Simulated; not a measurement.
# BH₄ (doublet): one geometry, many settings at distance H1–H2 along a hydrogen transfer = 0.826 Å

Aim: run BH₄ (doublet) at one geometry under a spread of methods and options, and see what each costs and gives.

Program: an electronic-structure code, Gaussian basis. Level of theory: the settings change from run to run. These are calculated values, not measurements.

5 further runs of the same task are left out: 5 that didn't finish.

**1. The geometry**

The geometry derives from fragments relaxed apart (PBE0/def2-TZVP) and kept rigid, so it is no stationary point. A hydrogen atom is moved between rigid fragments.

5 atoms, charge 0, spin multiplicity 2.

Atoms are counted from 1 here; the program's logs count them from 0.

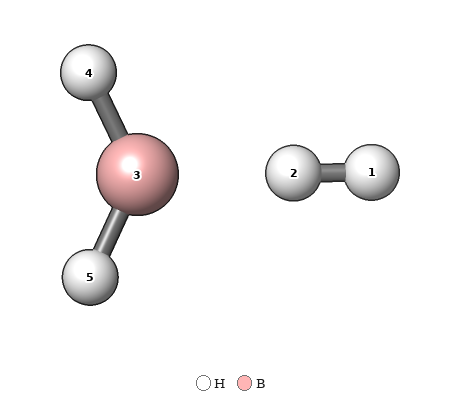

The structure; hydrogen white, boron pink; atoms are numbered from 1 in the order of the file.

**2. HF/STO-3G**

Contents of in.yaml:

```yaml
crystal:
  periodic: [false, false, false]
  atoms:
    - {symbol: H, position_ang: [-2.269273, 0.000000, 0.000000]}
    - {symbol: H, position_ang: [-1.443273, 0.000000, 0.000000]}
    - {symbol: B, position_ang: [0.211727, 0.000000, 0.000000]}
    - {symbol: H, position_ang: [0.720800, 0.000000, 1.077008]}
    - {symbol: H, position_ang: [0.720800, 0.000000, -1.077008]}
basis:
  gaussian: {orbitals: STO-3G}
magnetization: {spin_polarized: false, initial_magnetization: 1}
hamiltonian: {xc: hf}
output: {forces: true, orbitals: {seedname: orbitals}}
```

Command:

```sh
> dft run in.yaml --threads 1 --pin off --events-out ev --progress --plain --max-ram 2393MiB
```

What it wrote:

```text
Functional definition: HF
  name "HF"
  cite "Fock, Z. Phys. 61, 126 (1930) doi:10.1007/BF01340294"
  parent pbe
  exchange = exact_x
  correlation = 0
110 factors; integrals over basis functions are off by at most 1.1e-4 eV
mean field evaluation 1: about -720.0004 eV, gradient 1.0e1 eV
mean field evaluation 2: about -720.0184 eV, gradient 9.9e0 eV
mean field evaluation 4: about -720.9579 eV, gradient 7.0e-1 eV
mean field evaluation 8: about -720.9636 eV, gradient 1.6e-3 eV
mean field evaluation 16: about -720.7958 eV, gradient 1.1e0 eV
mean field -720.96364958 eV, -26.4949254355 hartree, gradient 1.0e-5 eV, S^2 0.750000; 0 other end points of the search recorded, 0 dependent functions left out
the calculation of the forces begins
reference -720.96364958 eV, -26.4949254355 hartree; 5, 4 occupied and 4, 5 virtual orbitals, 110 factors
Total energy: -720.96364958 eV, -26.4949254355 hartree
Atom 0 at    -2.269273     0.000000     0.000000 Å, force     2.599798     0.000000     0.000000 eV/Å
Atom 1 at    -1.443273     0.000000     0.000000 Å, force    -3.899624     0.000000     0.000000 eV/Å
Atom 2 at     0.211727     0.000000     0.000000 Å, force     1.569836     0.000000     0.000000 eV/Å
Atom 3 at     0.720800     0.000000     1.077008 Å, force    -0.135005    -0.000000    -1.099620 eV/Å
Atom 4 at     0.720800     0.000000    -1.077008 Å, force    -0.135005    -0.000000     1.099620 eV/Å
Dipole moment:     0.101523    -0.000000    -0.000000 e Å
```

Run time: 0.09 s. Hardware: 1 thread of Arm Neoverse N1, shared host.

**3. MRCISD+Q(1,4)/6-31G**

in.yaml: that of step 2 with these lines changed.

```diff
@@ -9,5 +9,4 @@
 basis:
-  gaussian: {orbitals: STO-3G}
+  gaussian: {orbitals: 6-31G}
 magnetization: {spin_polarized: false, initial_magnetization: 1}
-hamiltonian: {xc: hf}
-output: {forces: true, orbitals: {seedname: orbitals}}
+correlation: {method: fic_mrcisd_q, electrons: all, active_space: {window: {electrons: 1, orbitals: 4}, states: [{multiplicity: 2, weights: [0.5, 0.5, 1, 1]}]}}
```

The command is unchanged.

What it wrote:

```text
Functional definition: HF
  name "HF"
  cite "Fock, Z. Phys. 61, 126 (1930) doi:10.1007/BF01340294"
  parent pbe
  exchange = exact_x
  correlation = 0
384 factors; integrals over basis functions are off by at most 8.2e-8 eV
mean field evaluation 1: about -729.5668 eV, gradient 9.0e0 eV
mean field evaluation 2: about -729.5630 eV, gradient 9.0e0 eV
mean field evaluation 4: about -730.2014 eV, gradient 7.1e-1 eV
mean field evaluation 8: about -730.2097 eV, gradient 4.3e-4 eV
mean field evaluation 16: about -729.4487 eV, gradient 1.5e-6 eV
mean field evaluation 32: about -729.4496 eV, gradient 1.3e-3 eV
mean field -730.20968151 eV, -26.8347108415 hartree, gradient 2.6e-6 eV, S^2 0.750000; 6 other end points of the search recorded, 0 dependent functions left out
reference -730.20968151 eV, -26.8347108415 hartree; 5, 4 occupied and 12, 13 virtual orbitals, 384 factors
state -729.95599869 eV, -26.8253881698 hartree
state -729.31108654 eV, -26.8016880855 hartree
state -722.00312606 eV, -26.5331254913 hartree
state -721.07931791 eV, -26.4991761681 hartree
contracted CI cycle   1: correlation 0.00000000 eV, 0.0000000000 hartree, residual 1.15e1 eV
contracted CI cycle   2: correlation -2.40742185 eV, -0.0884711212 hartree, residual 2.05e0 eV
contracted CI cycle   3: correlation -2.51028543 eV, -0.0922512881 hartree, residual 5.70e-1 eV
contracted CI cycle   4: correlation -2.51798240 eV, -0.0925341464 hartree, residual 1.58e-1 eV
contracted CI cycle   5: correlation -2.51878928 eV, -0.0925637989 hartree, residual 6.99e-2 eV
contracted CI cycle   6: correlation -2.51890741 eV, -0.0925681398 hartree, residual 2.19e-2 eV
contracted CI cycle   7: correlation -2.51891748 eV, -0.0925685099 hartree, residual 6.14e-3 eV
contracted CI cycle   8: correlation -2.51891833 eV, -0.0925685411 hartree, residual 1.46e-3 eV
contracted CI cycle   9: correlation -2.51891837 eV, -0.0925685429 hartree, residual 3.60e-4 eV
state -729.95599869 eV, -26.8253881698 hartree; corrected -732.64239303 eV, -26.9241113408 hartree
contracted CI cycle   1: correlation 0.00000000 eV, 0.0000000000 hartree, residual 1.15e1 eV
contracted CI cycle   2: correlation -2.39361501 eV, -0.0879637293 hartree, residual 2.36e0 eV
contracted CI cycle   3: correlation -2.52311563 eV, -0.0927227892 hartree, residual 7.33e-1 eV
contracted CI cycle   4: correlation -2.53475324 eV, -0.0931504635 hartree, residual 1.90e-1 eV
contracted CI cycle   5: correlation -2.53548767 eV, -0.0931774532 hartree, residual 5.11e-2 eV
contracted CI cycle   6: correlation -2.53555535 eV, -0.0931799405 hartree, residual 1.72e-2 eV
contracted CI cycle   7: correlation -2.53556244 eV, -0.0931802010 hartree, residual 5.96e-3 eV
contracted CI cycle   8: correlation -2.53556312 eV, -0.0931802258 hartree, residual 1.78e-3 eV
contracted CI cycle   9: correlation -2.53556318 eV, -0.0931802282 hartree, residual 5.10e-4 eV
state -729.31108654 eV, -26.8016880855 hartree; corrected -732.01095370 eV, -26.9009063736 hartree
contracted CI cycle   1: correlation 0.00000000 eV, 0.0000000000 hartree, residual 1.12e1 eV
contracted CI cycle   2: correlation -2.52814017 eV, -0.0929074376 hartree, residual 2.39e0 eV
contracted CI cycle   3: correlation -2.68534122 eV, -0.0986844696 hartree, residual 8.79e-1 eV
contracted CI cycle   4: correlation -2.70084017 eV, -0.0992540454 hartree, residual 2.91e-1 eV
contracted CI cycle   5: correlation -2.70296621 eV, -0.0993321760 hartree, residual 1.15e-1 eV
contracted CI cycle   6: correlation -2.70341815 eV, -0.0993487846 hartree, residual 6.34e-2 eV
contracted CI cycle   7: correlation -2.70364931 eV, -0.0993572794 hartree, residual 6.59e-2 eV
contracted CI cycle   8: correlation -2.70383120 eV, -0.0993639638 hartree, residual 4.94e-2 eV
contracted CI cycle   9: correlation -2.70389555 eV, -0.0993663288 hartree, residual 2.35e-2 eV
contracted CI cycle  10: correlation -2.70391092 eV, -0.0993668937 hartree, residual 1.06e-2 eV
contracted CI cycle  11: correlation -2.70391308 eV, -0.0993669728 hartree, residual 3.46e-3 eV
contracted CI cycle  12: correlation -2.70391331 eV, -0.0993669813 hartree, residual 1.30e-3 eV
contracted CI cycle  13: correlation -2.70391335 eV, -0.0993669828 hartree, residual 4.94e-4 eV
state -722.00312606 eV, -26.5331254913 hartree; corrected -725.00162821 eV, -26.6433184128 hartree
contracted CI cycle   1: correlation 0.00000000 eV, 0.0000000000 hartree, residual 1.10e1 eV
contracted CI cycle   2: correlation -2.34698209 eV, -0.0862500011 hartree, residual 2.14e0 eV
contracted CI cycle   3: correlation -2.46796078 eV, -0.0906958859 hartree, residual 8.62e-1 eV
contracted CI cycle   4: correlation -2.48827158 eV, -0.0914422938 hartree, residual 5.00e-1 eV
contracted CI cycle   5: correlation -2.49750114 eV, -0.0917814740 hartree, residual 3.01e-1 eV
contracted CI cycle   6: correlation -2.50050518 eV, -0.0918918703 hartree, residual 1.56e-1 eV
contracted CI cycle   7: correlation -2.50124883 eV, -0.0919191990 hartree, residual 8.48e-2 eV
contracted CI cycle   8: correlation -2.50143047 eV, -0.0919258742 hartree, residual 4.49e-2 eV
contracted CI cycle   9: correlation -2.50152110 eV, -0.0919292050 hartree, residual 4.25e-2 eV
contracted CI cycle  10: correlation -2.50166874 eV, -0.0919346306 hartree, residual 5.68e-2 eV
contracted CI cycle  11: correlation -2.50176314 eV, -0.0919380995 hartree, residual 2.94e-2 eV
contracted CI cycle  12: correlation -2.50177793 eV, -0.0919386430 hartree, residual 8.93e-3 eV
contracted CI cycle  13: correlation -2.50177957 eV, -0.0919387034 hartree, residual 2.86e-3 eV
contracted CI cycle  14: correlation -2.50177972 eV, -0.0919387091 hartree, residual 9.53e-4 eV
contracted CI cycle  15: correlation -2.50177974 eV, -0.0919387096 hartree, residual 3.11e-4 eV
state -721.07931791 eV, -26.4991761681 hartree; corrected -723.86168570 eV, -26.6014262983 hartree
Total energy: -727.06332909 eV, -26.7190845228 hartree
```

Run time: 1.5 s. Hardware: 1 thread of Arm Neoverse N1, shared host.

From the report: 2 determinants; active occupations (of the averaged states) 0.33, 0.33, 0.17, 0.17.

**4. HF/def2-SVP**

Contents of in.yaml:

```yaml
crystal:
  periodic: [false, false, false]
  atoms:
    - {symbol: H, position_ang: [-2.269273, 0.000000, 0.000000]}
    - {symbol: H, position_ang: [-1.443273, 0.000000, 0.000000]}
    - {symbol: B, position_ang: [0.211727, 0.000000, 0.000000]}
    - {symbol: H, position_ang: [0.720800, 0.000000, 1.077008]}
    - {symbol: H, position_ang: [0.720800, 0.000000, -1.077008]}
basis:
  gaussian: {orbitals: def2-SVP, fitting: {mean_field: def2-universal-jkfit}}
magnetization: {spin_polarized: true, initial_magnetization: 1}
hamiltonian: {xc: hf}
output: {forces: true, orbitals: {seedname: orbitals}}
```

Launched as before.

What it wrote:

```text
Functional definition: HF
  name "HF"
  cite "Fock, Z. Phys. 61, 126 (1930) doi:10.1007/BF01340294"
  parent pbe
  exchange = exact_x
  correlation = 0
147 factors; integrals over basis functions are off by at most 2.9e-1 eV
mean field evaluation 1: about -729.3657 eV, gradient 8.1e0 eV
mean field evaluation 2: about -730.0633 eV, gradient 2.9e0 eV
mean field evaluation 4: about -730.1891 eV, gradient 3.4e-1 eV
mean field evaluation 8: about -729.6365 eV, gradient 3.9e0 eV
mean field evaluation 16: about -729.2863 eV, gradient 2.9e0 eV
mean field evaluation 32: about -729.4668 eV, gradient 6.2e-1 eV
mean field -730.19152014 eV, -26.8340434235 hartree, gradient 1.1e-5 eV, S^2 0.772329; 3 other end points of the search recorded, 0 dependent functions left out
the calculation of the forces begins
reference -730.19152014 eV, -26.8340434235 hartree; 5, 4 occupied and 29, 30 virtual orbitals, 147 factors
Total energy: -730.19152014 eV, -26.8340434235 hartree
Atom 0 at    -2.269273     0.000000     0.000000 Å, force    -0.276007     0.000000     0.000000 eV/Å
Atom 1 at    -1.443273     0.000000     0.000000 Å, force    -0.614503     0.000000     0.000000 eV/Å
Atom 2 at     0.211727     0.000000     0.000000 Å, force     0.558028    -0.000000    -0.000000 eV/Å
Atom 3 at     0.720800     0.000000     1.077008 Å, force     0.166241    -0.000000     0.007013 eV/Å
Atom 4 at     0.720800     0.000000    -1.077008 Å, force     0.166241     0.000000    -0.007013 eV/Å
Dipole moment:     0.171105     0.000000    -0.000000 e Å
```

It took 0.21 s on 1 thread of Arm Neoverse N1, shared host.

From the report: ⟨S²⟩ of the determinant 0.772 (pure doublet: 0.75).

(Part 1 of 2 ends here.)
